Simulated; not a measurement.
# HfNCl monolayer: valence photoemission at four photon energies

HfNCl monolayer, a = 3.565 Å in the plane. A PBEsol calculation by the program (a plane-wave cutoff of 420 eV and 12 × 12 × 1 k-points). Each shell's density of states is weighted with its atomic cross section and broadened (Gaussian of 0.2 eV, Lorentzian of 0.05 eV growing by 0.08 eV per eV of depth). Atoms further below the surface count less.

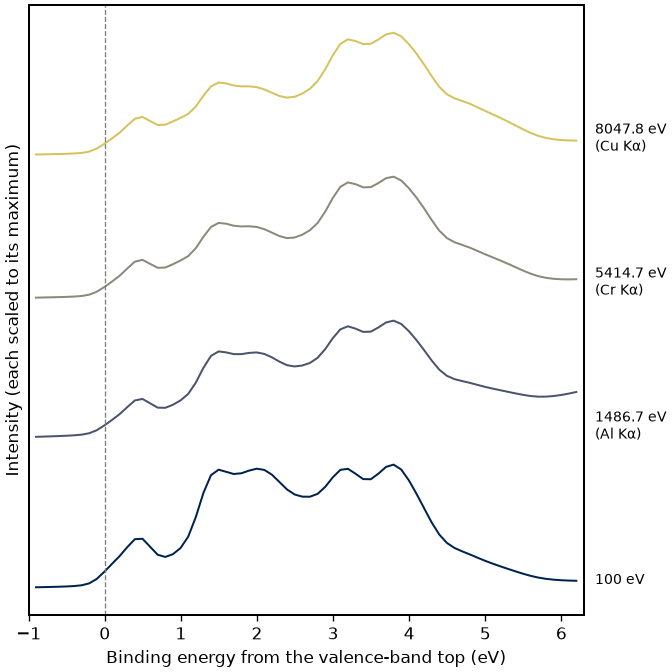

Shares of the plotted intensity:

| photon energy | Cl 3p (%) | Hf 5d (%) | Hf 4f (%) | N 2p (%) |
| --- | --- | --- | --- | --- |
| 100 eV | 75 | 3 | 4 | 16 |
| 1486.7 eV (Al Kα) | 33 | 29 | 34 | 2 |
| 5414.7 eV (Cr Kα) | 21 | 56 | 14 | 0 |
| 8047.8 eV (Cu Kα) | 18 | 60 | 9 | 0 |

Hf 5d gives 3 % of the plotted intensity at 100 eV and 60 % at 8047.8 eV. Other strong lines lie outside the plot: Hf 4f at 10.7 eV and Cl 3s at 14.4 eV (with 5414.7 and 8047.8 eV photons). Measured levels of such inner shells lie deeper. Spin–orbit coupling, left out here, splits the Hf 4f line. With the lifetime broadening chosen here, their tails reach into the plot and count in the shares. Deeper filled states (mostly N 2s, near 12.8 eV) aren't shown.

Measured spectra hold satellites and a background too, and their peaks are shifted by self-energy effects. Spin–orbit coupling is left out; it splits the Hf 4f level in two, over 1 eV apart. PBEsol also puts this level too high.

Measured cost: 11 s on 4 threads of Arm Neoverse V1, shared host (SCF, states at listed k-points and DOS, PBEsol, HfNCl, 6 atoms, k-mesh 12×12×1, cutoff 420 eV).
